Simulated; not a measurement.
# C₃H₅BS: single points with varied inputs

Aim: run C₃H₅BS under a spread of inputs, and see what each costs and gives.

Program: an electronic-structure code, Gaussian basis. Level of theory: the settings change from run to run. These are calculated values, not measurements.

### 1 The geometry

An earlier PBE0-D4 in a triple-zeta def2 set relaxation fixed the geometry.

SMILES `BC1=C(S)C1`, 10 atoms, charge 0, spin multiplicity 1.

Atoms are counted from 1 here; the program's logs count them from 0.

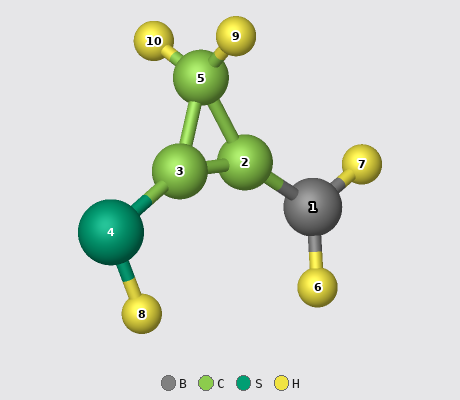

The structure; boron grey, carbon green, sulfur teal, hydrogen yellow; atoms are numbered from 1 in the order of the file.

### 2 CCSD(T)/6-31G

Set apart from the defaults: charge -1, multiplicity 2, restricted open-shell orbitals, finite nuclei.

Contents of in.yaml:

```yaml
crystal:
  periodic: [false, false, false]
  atoms:
    - {symbol: B, position_ang: [-0.775561, 1.590062, -0.371240]}
    - {symbol: C, position_ang: [0.060637, 0.371151, -0.111336]}
    - {symbol: C, position_ang: [0.101134, -0.899572, 0.243118]}
    - {symbol: S, position_ang: [-0.610356, -2.347755, 0.723266]}
    - {symbol: C, position_ang: [1.418823, -0.305019, -0.056492]}
    - {symbol: H, position_ang: [-1.963173, 1.517589, -0.232561]}
    - {symbol: H, position_ang: [-0.277770, 2.622084, -0.711422]}
    - {symbol: H, position_ang: [-1.887327, -1.917674, 0.730295]}
    - {symbol: H, position_ang: [1.920639, -0.587992, -0.981527]}
    - {symbol: H, position_ang: [2.096054, -0.093975, 0.770800]}
basis:
  gaussian: {orbitals: 6-31G, nuclear_model: gaussian}
total_charge: -1
magnetization: {spin_polarized: false, initial_magnetization: 1}
hamiltonian: {xc: {name: HF}}
correlation: {method: ccsd_t}
```

The run is started by

```sh
$ dft run in.yaml --threads 2 --pin off --events-out ev --progress --plain --max-ram 4352MiB
```

Output (excerpt; [...] marks lines left out):

```text
Functional definition: HF
  name "HF"
  cite "Fock, Z. Phys. 61, 126 (1930) doi:10.1007/BF01340294"
  parent pbe
[...]
807 factors; integrals over basis functions are off by at most 2.9e-4 eV
[...]
mean field -14652.31343106 eV, -538.4625868966 hartree, gradient 1.4e-6 eV, S^2 0.750000; 2 other end points of the search recorded, 0 dependent functions left out
determinant -14652.31343106 eV, -538.4625868966 hartree, with singles and doubles -14663.87675743 eV, -538.8875313027 hartree
determinant -14649.56397260 eV, -538.3615461621 hartree, with singles and doubles -14660.92135532 eV, -538.7789222786 hartree
9 core orbitals not correlated: weight in the atoms' cores, before any rotation towards them, 1.000 or more for the frozen orbitals, at most 0.000 for the correlated occupied ones
reference -14652.31343106 eV, -538.4625868966 hartree; 14, 13 occupied and 36, 37 virtual orbitals, 807 factors
second order -10.29582607 eV of doubles, -0.07912239 eV of singles
cycle   1  -11.56255504 eV  change    7.7e-4 eV  update   1.7e-3
[...]
cycle   7  -11.56242058 eV  change    1.8e-6 eV  update   5.1e-6
perturbative correction -0.36739927 eV, -0.0135016741 hartree
Total energy: -14664.24325091 eV, -538.9009996898 hartree
```

Wall time 6 s (2 threads of Arm Neoverse V1, shared host); peak memory 0.25 GiB.

T1 0.019.

### 3 wB97X-V/aug-cc-pVDZ

Options: unrestricted orbitals, the search for lower states set to light.

in.yaml: that of step 2 with these lines changed.

```diff
@@ -14,6 +14,5 @@
 basis:
-  gaussian: {orbitals: 6-31G, nuclear_model: gaussian}
-total_charge: -1
-magnetization: {spin_polarized: false, initial_magnetization: 1}
-hamiltonian: {xc: {name: HF}}
-correlation: {method: ccsd_t}
+  gaussian: {orbitals: aug-cc-pVDZ}
+magnetization: {spin_polarized: true, initial_magnetization: 0}
+hamiltonian: {xc: {name: wB97X-V}}
+scf: {lower_state_search: light}
```

Same command.

Output (excerpt; [...] marks lines left out):

```text
Functional definition: wB97X-V
  name "wB97X-V"
  cite "Mardirossian & Head-Gordon, Phys. Chem. Chem. Phys. 16, 9904 (2014) doi:10.1039/C3CP54374A"
  cite "Becke, J. Chem. Phys. 107, 8554 (1997) doi:10.1063/1.475007"
  cite "Vydrov & Van Voorhis, J. Chem. Phys. 133, 244103 (2010) doi:10.1063/1.3521275"
[...]
      + integral(e_c_pw_opposite_spin*poly(b97_u_opposite, cos0, cos1)) + vv10(b, c)
1544 factors; their error is unknown
742 factors; integrals over basis functions are off by at most 6.9e-6 eV
[...]
mean field -14699.08524236 eV, -540.1814192587 hartree, gradient 5.1e-5 eV, S^2 0.000000; 0 other end points of the search recorded, 0 dependent functions left out
reference -14699.08523761 eV, -540.1814190844 hartree; 22, 22 occupied and 142, 142 virtual orbitals, 1544 factors
Total energy: -14699.08523761 eV, -540.1814190844 hartree
```

Wall time 23 s (2 threads of Arm Neoverse V1, shared host); peak memory 0.82 GiB.

⟨S²⟩ 0.000.

### 4 B97/x2c-TZVPPall

Options: charge +1, multiplicity 2, the search for lower states set to full.

in.yaml: that of step 3 with these lines changed.

```diff
@@ -14,5 +14,7 @@
 basis:
-  gaussian: {orbitals: aug-cc-pVDZ}
-magnetization: {spin_polarized: true, initial_magnetization: 0}
-hamiltonian: {xc: {name: wB97X-V}}
-scf: {lower_state_search: light}
+  gaussian: {orbitals: x2c-TZVPPall}
+total_charge: 1
+magnetization: {spin_polarized: true, initial_magnetization: 1}
+hamiltonian: {xc: {name: B97}}
+scf: {lower_state_search: full}
+output: {forces: true}
```

Launched as before.

Output (excerpt; [...] marks lines left out):

```text
Functional definition: B97
  name "B97"
  cite "Becke, J. Chem. Phys. 107, 8554 (1997) doi:10.1063/1.475007"
[...]
      + integral(e_c_pw_opposite_spin*poly(b97_u_opposite, cos0, cos1, cos2))
1309 factors; their error is unknown
[...]
mean field -14722.77026576 eV, -541.0518278145 hartree, gradient 1.5e-5 eV, S^2 0.759631; 7 other end points of the search recorded, 0 dependent functions left out
[...]
reference -14722.77029481 eV, -541.0518288820 hartree; 22, 21 occupied and 214, 215 virtual orbitals, 1309 factors
Total energy: -14722.77029481 eV, -541.0518288820 hartree
Relativity: scalar
Atom 0 at    -0.775561     1.590062    -0.371240 Å, force    -1.330707     2.059787    -0.448184 eV/Å
Atom 1 at     0.060637     0.371151    -0.111336 Å, force     1.271350     0.913437    -0.384042 eV/Å
Atom 2 at     0.101134    -0.899572     0.243118 Å, force     0.180295    -3.570044     0.989995 eV/Å
Atom 3 at    -0.610356    -2.347755     0.723266 Å, force     0.394011     0.707221    -0.239041 eV/Å
Atom 4 at     1.418823    -0.305019    -0.056492 Å, force    -0.712656     0.049171     0.055894 eV/Å
Atom 5 at    -1.963173     1.517589    -0.232561 Å, force     0.258962    -0.086885    -0.001657 eV/Å
Atom 6 at    -0.277770     2.622084    -0.711422 Å, force    -0.012749    -0.303264     0.087278 eV/Å
Atom 7 at    -1.887327    -1.917674     0.730295 Å, force    -0.231834     0.057807     0.006704 eV/Å
Atom 8 at     1.920639    -0.587992    -0.981527 Å, force     0.079701     0.052149    -0.154236 eV/Å
Atom 9 at     2.096054    -0.093975     0.770800 Å, force     0.103628     0.120622     0.087288 eV/Å
Dipole moment:    -0.029460    -0.150392     0.045480 e Å
```

Run time: 70 s. Hardware: 2 threads of Arm Neoverse V1, shared host; peak memory 1.1 GiB.

Largest force 3.709 eV/Å, ⟨S²⟩ 0.760.

### 5 RPBE/def2-mTZVP

Set apart from the defaults: charge +1, multiplicity 2.

in.yaml: that of step 4 with these lines changed.

```diff
@@ -14,7 +14,6 @@
 basis:
-  gaussian: {orbitals: x2c-TZVPPall}
+  gaussian: {orbitals: def2-mTZVP}
 total_charge: 1
 magnetization: {spin_polarized: true, initial_magnetization: 1}
-hamiltonian: {xc: {name: B97}}
-scf: {lower_state_search: full}
+hamiltonian: {xc: {name: RPBE}}
 output: {forces: true}
```

Same command.

Output (excerpt; [...] marks lines left out):

```text
Functional definition: RPBE
  name "RPBE"
  cite "Hammer, Hansen & Nørskov, Phys. Rev. B 59, 7413 (1999) doi:10.1103/PhysRevB.59.7413"
  cite "Perdew, Burke & Ernzerhof, Phys. Rev. Lett. 77, 3865 (1996) doi:10.1103/PhysRevLett.77.3865"
[...]
1172 factors; their error is unknown
[...]
mean field -14693.29264307 eV, -539.9685451614 hartree, gradient 6.7e-6 eV, S^2 0.755331; 4 other end points of the search recorded, 0 dependent functions left out
[...]
reference -14693.29268915 eV, -539.9685468549 hartree; 22, 21 occupied and 91, 92 virtual orbitals, 1172 factors
Total energy: -14693.29268915 eV, -539.9685468549 hartree
Atom 0 at    -0.775561     1.590062    -0.371240 Å, force    -1.240633     1.980504    -0.434865 eV/Å
Atom 1 at     0.060637     0.371151    -0.111336 Å, force     1.167411     1.337411    -0.493209 eV/Å
Atom 2 at     0.101134    -0.899572     0.243118 Å, force     0.465334    -3.353546     0.900565 eV/Å
Atom 3 at    -0.610356    -2.347755     0.723266 Å, force     0.515074    -0.152873    -0.008621 eV/Å
Atom 4 at     1.418823    -0.305019    -0.056492 Å, force    -0.908556     0.011021     0.085841 eV/Å
Atom 5 at    -1.963173     1.517589    -0.232561 Å, force     0.048739    -0.085871     0.018803 eV/Å
Atom 6 at    -0.277770     2.622084    -0.711422 Å, force     0.060343    -0.113739     0.026823 eV/Å
Atom 7 at    -1.887327    -1.917674     0.730295 Å, force    -0.682367     0.209940     0.009110 eV/Å
Atom 8 at     1.920639    -0.587992    -0.981527 Å, force     0.254288    -0.010198    -0.383884 eV/Å
Atom 9 at     2.096054    -0.093975     0.770800 Å, force     0.320367     0.177351     0.279438 eV/Å
Dipole moment:    -0.034133    -0.168443     0.051064 e Å
```

It took 5.5 s on 2 threads of Arm Neoverse V1, shared host.

Largest force 3.503 eV/Å, ⟨S²⟩ 0.755.

### 6 B3LYP/6-31G*

Set apart from the defaults: atoms shaken by 0.03 Å, a grid of angular degree 23, relativity set to none.

Contents of in.yaml:

```yaml
crystal:
  periodic: [false, false, false]
  atoms:
    - {symbol: B, position_ang: [-0.763659, 1.604377, -0.341419]}
    - {symbol: C, position_ang: [0.057282, 0.383266, -0.115793]}
    - {symbol: C, position_ang: [0.120870, -0.876855, 0.240384]}
    - {symbol: S, position_ang: [-0.558195, -2.368405, 0.694817]}
    - {symbol: C, position_ang: [1.487505, -0.340989, -0.053412]}
    - {symbol: H, position_ang: [-1.942392, 1.536045, -0.249031]}
    - {symbol: H, position_ang: [-0.274902, 2.597355, -0.675077]}
    - {symbol: H, position_ang: [-1.850965, -1.948148, 0.716755]}
    - {symbol: H, position_ang: [1.918672, -0.581602, -0.940313]}
    - {symbol: H, position_ang: [2.111249, -0.106616, 0.748596]}
basis:
  gaussian: {orbitals: "6-31G*", final_grid: {core_spheres: 8, valence_spheres: 7, degree: 23}}
hamiltonian: {xc: {name: B3LYP}, pseudopotentials: {relativity: none}}
output: {forces: true}
```

Launched as before.

Output (excerpt; [...] marks lines left out):

```text
Functional definition: B3LYP
  name "B3LYP"
  cite "Stephens, Devlin, Chabalowski & Frisch, J. Phys. Chem. 98, 11623 (1994) doi:10.1021/j100096a001"
  cite "Becke, Phys. Rev. A 38, 3098 (1988) doi:10.1103/PhysRevA.38.3098"
  cite "Lee, Yang & Parr, Phys. Rev. B 37, 785 (1988) doi:10.1103/PhysRevB.37.785"
  cite "Vosko, Wilk & Nusair, Can. J. Phys. 58, 1200 (1980) doi:10.1139/p80-159"
[...]
899 factors; integrals over basis functions are off by at most 8.5e-4 eV
[...]
mean field -14701.25937200 eV, -540.2613170495 hartree, gradient 7.4e-5 eV, S^2 0.000000; 0 other end points of the search recorded, 0 dependent functions left out
[...]
reference -14701.25958209 eV, -540.2613247701 hartree; 22, 22 occupied and 67, 67 virtual orbitals, 899 factors
Total energy: -14701.25958209 eV, -540.2613247701 hartree
Atom 0 at    -0.763659     1.604377    -0.341419 Å, force    -0.329672    -0.394571    -0.156828 eV/Å
Atom 1 at     0.057282     0.383266    -0.115793 Å, force     0.978483    -0.196124     0.146131 eV/Å
Atom 2 at     0.120870    -0.876855     0.240384 Å, force     0.832866    -0.574999    -0.062938 eV/Å
Atom 3 at    -0.558195    -2.368405     0.694817 Å, force    -0.498544    -0.124813     0.142008 eV/Å
Atom 4 at     1.487505    -0.340989    -0.053412 Å, force    -3.816165     0.985960     1.307576 eV/Å
Atom 5 at    -1.942392     1.536045    -0.249031 Å, force    -0.347861    -0.011829     0.140399 eV/Å
Atom 6 at    -0.274902     2.597355    -0.675077 Å, force     0.423886     0.956396    -0.212765 eV/Å
Atom 7 at    -1.850965    -1.948148     0.716755 Å, force     0.080547    -0.176757     0.030639 eV/Å
Atom 8 at     1.918672    -0.581602    -0.940313 Å, force     1.479861    -0.795794    -2.704674 eV/Å
Atom 9 at     2.111249    -0.106616     0.748596 Å, force     1.196599     0.332530     1.370453 eV/Å
Dipole moment:    -0.057152    -0.307546     0.098191 e Å
```

It took 1.4 s on 2 threads of Arm Neoverse V1, shared host.

Largest force 4.153 eV/Å, dipole 1.57 D.

(Part 1 of 2 ends here.)
